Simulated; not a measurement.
**NaNiO2: density, localisation and related maps**

Input file:

```
crystal:
  lattice:
    - [5.3087, 0.0, 0.0]
    - [0.0, 2.8413, 0.0]
    - [-1.9450532801, 0.0, 5.2161534427]
  atoms:
    - { symbol: Na, position: [0.5, 0.0, 0.5] }
    - { symbol: Na, position: [0.0, 0.5, 0.5] }
    - { symbol: Ni, position: [0.0, 0.0, 0.0], spin: 1.0 }
    - { symbol: Ni, position: [0.5, 0.5, 0.0], spin: -1.0 }
    - { symbol: O, position: [0.2857463569, 0.0, 0.8035141689] }
    - { symbol: O, position: [0.7857463569, 0.5, 0.8035141689] }
    - { symbol: O, position: [0.7142536431, 0.0, 0.1964858311] }
    - { symbol: O, position: [0.2142536431, 0.5, 0.1964858311] }
magnetization:
  spin_polarized: true
scf:
  occupations: { method: gaussian, width: 0.02 }
  convergence: { dr2_threshold: 1.0e-10 }
output:
  forces: true
  stress: true
  populations: true
  write_density: true
  write_potential: true
  elf: true
  volumetric_format: npy
hamiltonian:
  xc: pbe
kpoints:
  mp_grid: { grid: [7, 12, 6] }
```

Command:

```sh
dft run input.yaml --threads 2 --pin off --max-ram 6144MiB --backend cpu --events-out ev --progress --plain --runs-dir out
```

Below, planes, directions and counts refer to the cell of the magnetic structure (a = 5.31 Å, b = 2.84 Å, c = 5.57 Å, α = 90.00°, β = 110.45°, γ = 90.00°).

Space group C2/m; computed pressure about 5 GPa in this cell; the SCF solution may not be the lowest one; the program warned that another magnetic order may lie lower; spin-polarised.

Theory: DFT PBE, scalar-relativistic, plane waves, PAW.

In a PAW calculation such maps are meaningful between the atoms, not at the nuclei.

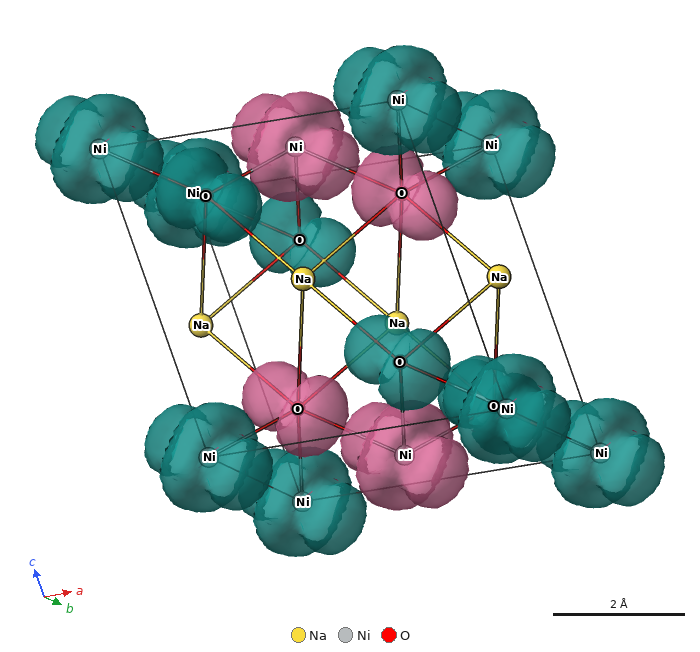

Figure 1. Isosurfaces of the magnetisation density (up minus down) at +0.02 (teal) and −0.02 e/Å³ (pink), seen at an oblique angle. Sticks mark near contacts.

Which atoms carry the moments, and with what signs?

Answer. The spin density sits on Ni: +0.7 μB and −0.7 μB in one cell of 8 atoms, with smaller moments on O (±0.10 μB): antiferromagnetic in this solution, which needn't be the ground state, with nearest magnetic neighbours parallel and the sign changing further off. The cell of the calculation (8 atoms) carries 0.0 μB of net spin moment.

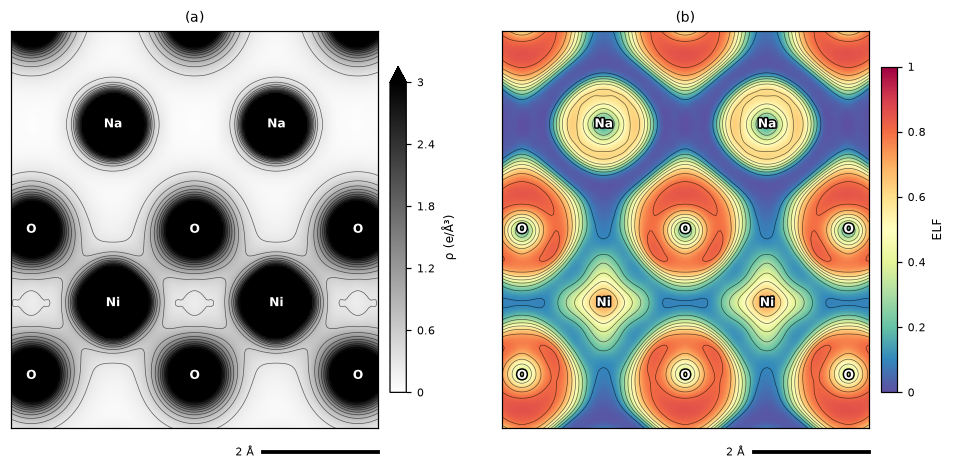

Figure 2. (a) valence electron density; (b) electron localisation function on the (101̄) plane of the cell of the magnetic structure.

Read the bonding off the picture.

Answer. The section cuts through Na, Ni and O sites. Ni–O (1.91 Å): ρ at the midpoint is about 0.73 e/Å³; the ELF peaks at about 0.80 in the valence shell of O, 0.6 Å from its nucleus, and is about 0.25 at the midpoint (no shared electron pair shows on this line). Na–O (2.32 Å): ρ at the midpoint is about 0.17 e/Å³; the ELF peaks at about 0.85 in the valence shell of O, 0.6 Å from its nucleus, and is about 0.10 at the midpoint: a closed-shell, largely ionic contact. Between the atoms the lowest density in this plane is 0.02 e/Å³. The features right at Na and Ni lie inside the PAW spheres, where the map follows smoothed inner orbitals and isn't to be read closely.

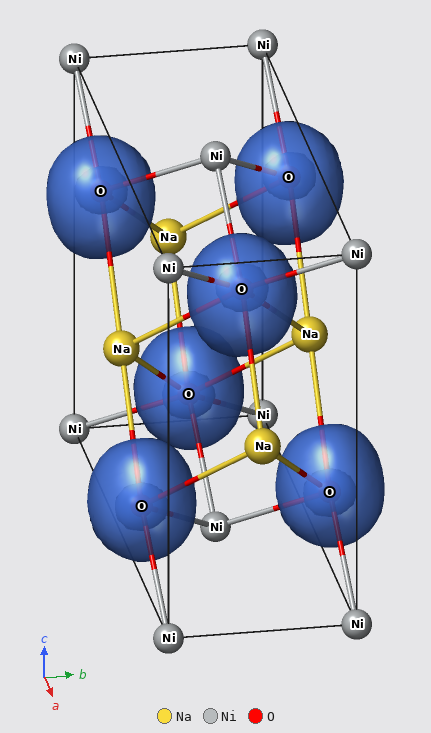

Figure 3. Isosurface of the ELF at 0.7 (blue), seen at an oblique angle. Core shells and regions of very low density are left out. Sticks mark near contacts.

Identify the bonds, lone pairs and shells in this picture.

Answer. At this value the surface marks out four regions wrapped around O (the valence shell of each), counted in one cell of 8 atoms. Regions shared between cells count once.

The PBE single point behind this (8 atoms in its input) took 48 s on 2 threads of Arm Neoverse V1, with a peak memory of 0.93 GiB. The host was shared, and the program was a development build.
